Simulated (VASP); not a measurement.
# WSe₂: electron bands, by element

WSe₂, hexagonal, space group P6₃/mmc (No. 194); a = 3.297 Å and c = 13.159 Å. Calculated in VASP with the TB-mBJ functional (9 × 9 × 2 k-points). The size of the dots shows how much of each state lies on each element, as shares of the weight projected on atoms.

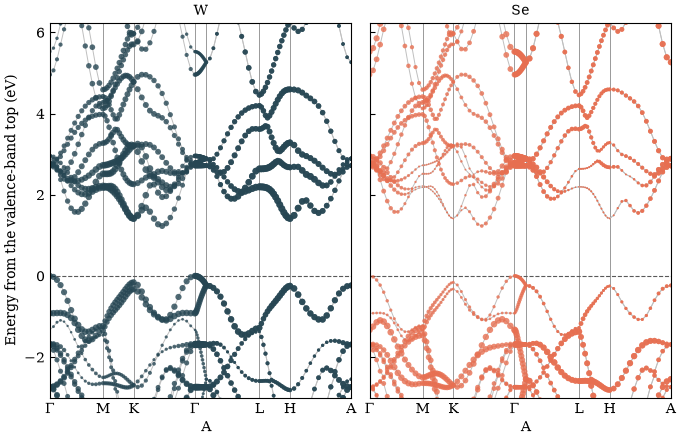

At the valence-band top, at Γ, 76 % of the weight lies on W and 24 % on Se. At the conduction-band bottom, between K and Γ (about 47 % of the way from K), 73 % of the weight lies on W and 27 % on Se. Along this path the valence-band top lies at Γ and the conduction-band bottom between K and Γ (about 47 % of the way from K). That makes an indirect gap of 1.23 eV. Vertical transitions start at 1.57 eV, at K. No spin–orbit coupling is included, which for W changes the bands noticeably.

Run time: 88 s on 4 MPI ranks of Intel Xeon 6975P-C (Granite Rapids), shared host (VASP, SCF and bands, TB-mBJ, WSe2, 6 atoms, k-mesh 9×9×2, cutoff 400 eV).
